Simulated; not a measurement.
**SrO: 7 runs along one coordinate**

System: SrO (Fm-3m, 2 atoms in the cell).
Method: DFT, r2SCAN, PAW with the program's default frozen-core files, scalar-relativistic; harmonic phonons by finite displacements, no spin polarisation.

The 7 runs differ only in the geometry, by an even scaling of the cell at fixed fractional positions. The structure derives from an entry of the Crystallography Open Database.

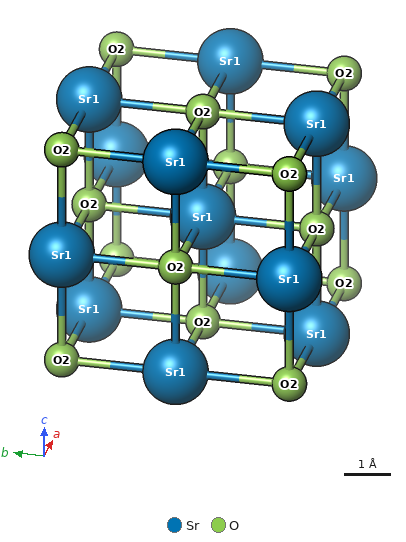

Figure 1. The structure of run 4 (ball-and-stick view of the cell 4 times as large as that of the calculation, set on its symmetry axes, seen at an oblique angle; atoms are numbered from 1 in the order of the input).

**Input of run 4**
```yaml
crystal:
  lattice:
    - [2.54647370726, 2.54647370726, 0.0]
    - [-2.54647370726, 2.54647370726, 0.0]
    - [0.0, 2.54647370726, 2.54647370726]
  atoms:
    - { symbol: Sr, position: [0.5, 0.5, 0.0] }
    - { symbol: O, position: [0.0, 0.0, 0.0] }
kpoints:
  mp_grid: { grid: [8, 8, 8] }
scf:
  occupations: { method: fixed }
hamiltonian:
  xc: r2scan
  pseudopotentials: { kind: paw }
phonons:
  supercell: [1, 1, 1]
```

Command:
```bash
dft run input.yaml --threads 1 --pin off --max-ram 3072MiB --backend cpu --events-out ev --progress --plain --runs-dir out
```

Run 2 differs from it as follows:
```diff
-    - [2.54647370726, 2.54647370726, 0.0]
-    - [-2.54647370726, 2.54647370726, 0.0]
-    - [0.0, 2.54647370726, 2.54647370726]
+    - [2.5055449834, 2.5055449834, 0.0]
+    - [-2.5055449834, 2.5055449834, 0.0]
+    - [0.0, 2.5055449834, 2.5055449834]
```

**Results, with one run withheld**

```tsv
run	volume per atom (Å³)	free energy per atom, from the lowest run given (meV)	gap on the mesh (eV)
1	15.200	82.56	3.69
2	15.729	?	?
3	16.094	22.26	3.77
4	16.513	7.93	3.78
5	16.824	2.13	3.79
6	17.180	0.00	3.80
7	17.562	2.48	3.81
```

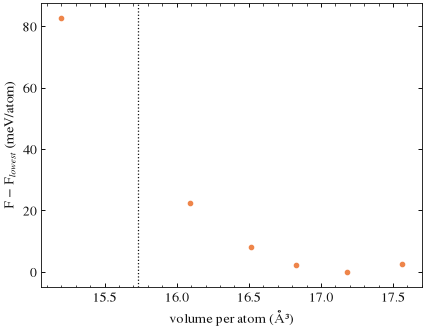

Figure 2. Free energy per atom of the runs given; the dotted line marks run 2.

What should run 2 give?

A cubic polynomial in V^(−2/3) (the Birch–Murnaghan form), fitted to the 6 runs given, misses them by at most 0.01 meV per atom. With x = V^(−2/3) − 0.15409 Å⁻², it reads F = 7.4566 + 3888.4 x + 5.0888e+05 x² + 6.6237e+05 x³ (meV per atom). At run 2 it gives 41.57 meV per atom, and the run itself gives 41.53. The fit has its minimum at 17.172 Å³ per atom, where V d²F/dV² gives 93.8 GPa: the bulk modulus at this level, since symmetry fixes the shape and the positions. The gap on the mesh goes, without turning, from 3.69 eV in run 1 to 3.81 eV in run 7; run 2 has 3.75 eV. These are gaps of this functional on this mesh, which can miss the band edges; they aren't the measured gap.

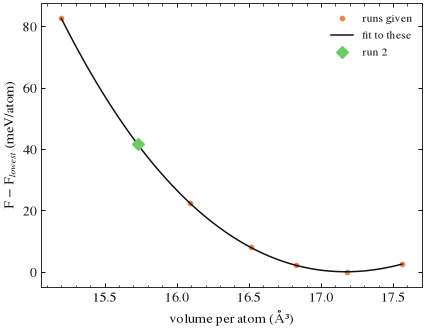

Figure 3. The fit and the withheld run.

**Output, shortened to warnings, some set-up lines, iterations and results (run 2)**
```
Basis set: ecut = 500 eV, 821 PW (Γ), exchange–correlation on 216×216×216 points (512 copies of the dense FFT grid, shifted against one another)
Symmetry: 48 space group operations
k-points: 29 of 512
Initial density: superposition of atomic densities (neutral atoms: chi_scale 0, normalization atom), corrected by the library's trained network
[...]
SCF iter   1: F=—  HF=-4126.878734 eV  |F-HF|=—  |Δ(HF+E_count)|=         —  Δρ=8.50e-3  dr2=2.90e-2  dr2_τ=6.85e-2  ethr=1.77e-3  ⟨swp⟩=5.8  Hψ=2242  notcnv=0  defer=47
SCF iter   2: F=—  HF=-4126.974360 eV  |F-HF|=—  |Δ(HF+E_count)|=   9.56e-2  Δρ=7.97e-3  dr2=1.05e-2  dr2_τ=2.95e-3  ethr=1.81e-4  ⟨swp⟩=2.6  Hψ=867  notcnv=0  defer=51
SCF iter   3: F=—  HF=-4126.972274 eV  |F-HF|=—  |Δ(HF+E_count)|=   2.09e-3  Δρ=2.44e-3  dr2=9.33e-4  dr2_τ=1.05e-4  ethr=6.55e-5  ⟨swp⟩=2.0  Hψ=491  notcnv=0  defer=55
SCF iter   4: F=—  HF=-4126.972274 eV  |F-HF|=—  |Δ(HF+E_count)|=   3.99e-7  Δρ=5.95e-4  dr2=9.73e-5  dr2_τ=1.06e-5  ethr=5.83e-6  ⟨swp⟩=2.6  Hψ=547  notcnv=0  defer=56
SCF iter   5: F=—  HF=-4126.972262 eV  |F-HF|=—  |Δ(HF+E_count)|=   1.17e-5  Δρ=1.49e-4  dr2=6.72e-6  dr2_τ=3.42e-7  ethr=6.08e-7  ⟨swp⟩=2.1  Hψ=438  notcnv=0  defer=44
[... 19 lines ...]
SCF iter   4: F=—  HF=-4126.972247 eV  |F-HF|=—  |Δ(HF+E_count)|=   3.68e-8  Δρ=4.74e-6  dr2=6.21e-9  dr2_τ=6.91e-10  ethr=1.26e-10  ⟨swp⟩=2.0  Hψ=1121  notcnv=0  defer=72
SCF iter   5: F=—  HF=-4126.972247 eV  |F-HF|=—  |Δ(HF+E_count)|=  8.34e-10  Δρ=3.09e-6  dr2=2.64e-9  dr2_τ=3.20e-10  ethr=3.88e-11  ⟨swp⟩=2.5  Hψ=1135  notcnv=0  defer=72
SCF iter   6: F=—  HF=-4126.972247 eV  |F-HF|=—  |Δ(HF+E_count)|=  5.80e-10  Δρ=8.82e-7  dr2=2.16e-10  dr2_τ=6.56e-12  ethr=1.65e-11  ⟨swp⟩=2.0  Hψ=836  notcnv=0  defer=72
SCF iter   7: F=-4126.972247 eV  HF=-4126.972247 eV  |F-HF|=4.55e-12  |Δ(HF+E_count)|=  4.55e-11  Δρ=1.46e-7  dr2=4.54e-12  dr2_τ=2.20e-13  ethr=1.00e-12  ⟨swp⟩=5.5  Hψ=3619  …
SCF 4 converged in 7 iterations: F = -4126.972247 eV  dr2 = 4.54e-12
SCF converged after 2 iterations
Free energy (F): -4126.972258 eV
Harris-Foulkes:  -4126.972258 eV  (|F-HF|=9.09e-13)
Internal energy: -4126.972258 eV  (E = F + TS)
E sigma→0 (E₀):  -4126.972258 eV
Fermi energy:    8.486767 eV
--- Per-component energies (eV) ---
  E_band       = -53.507276
  E_kinetic    = 427.857551
  E_local      = -828.207169  (includes V_loc(G=0)·N_el)
  E_nonlocal   = 249.378265
  E_hartree    = 223.717509
  E_xc         = -240.267589
  E_vxc        = -288.062528  (∫ρ·V_xc dr)
  E_paw        = -2875.499186  (= ΣΔE_a)
  E_vpaw       = -78.307007  (= ΣTr[D̂ρ^β])
  E_aug_tail   = 0.001023  (compensation charges beyond the density's cutoff)
  E_vtau       = 16.397560  (kinetic-family band-sum trace: ∫τ·v_τ [+ j·A + Jᵃ·Aᵃ] dr)
  E_ewald      = -1083.774684
  E_core_change = -0.177977  (= ΣΔE_core)
  E_smearing   = -0.000000  (= −TS)
  E_closure    = 0.000000  (closes the sum)
  Σ components = -4126.972258   (vs F -4126.972258, Δ=0.00e0)
--- Forces (eV/Å), atoms counted from 1 ---
  atom   1  Sr    -0.00000000    -0.00000000    -0.00000000
  atom   2  O      0.00000000    -0.00000000    -0.00000000
  max |Σ_I F_I| component: 8.68e-30 eV/Å
--- Phonons: 2 displaced members + reference (amplitude 0.0025 Å, Σ member SCF iterations 14) ---
  symmetry images taken by strict's conditions (phonons.symmetry_images: auto; settled by no image being taken that strict refuses)
  ASR residual: 1.980e-4 → 0.000e0 eV/Å²; symmetrization residual: 1.906e-4 eV/Å²
  largest component of a force at the reference: 5.0e-30 eV/Å
  ASR residual per site (eV/Å²): 6.15e-5 1.98e-4
  Γ frequencies (cm⁻¹): 0.00 0.00 0.00 265.47 265.47 265.47
  density of states and harmonic sums: on the 21×21×24 q-mesh, interpolated from the force constants of a 1×1×1 supercell (no non-analytic term)
  largest difference from the sums on the solved wave vectors: F 5.42e-1 eV, S 8.01e-4 and C_V 2.58e-4 eV/K
  zero-point energy: 0.063436 eV/cell   skipped modes (ω ≤ 0): 3   left out of the sums: 4.72e-5 of the cell's modes: C_V's classical limit lies that fraction below 3 k_B per atom; for a crystal, a wire or a layer, F and S can be off by more, and a phonons.interpolated_qmesh denser along its …
```

Timing: 7 timed runs behind this (r2SCAN phonon) needed 23 to 26 s of wall time each (median 24 s), on one thread of Arm Neoverse V2. The hosts were shared, so the times are rough. The program was a development build.
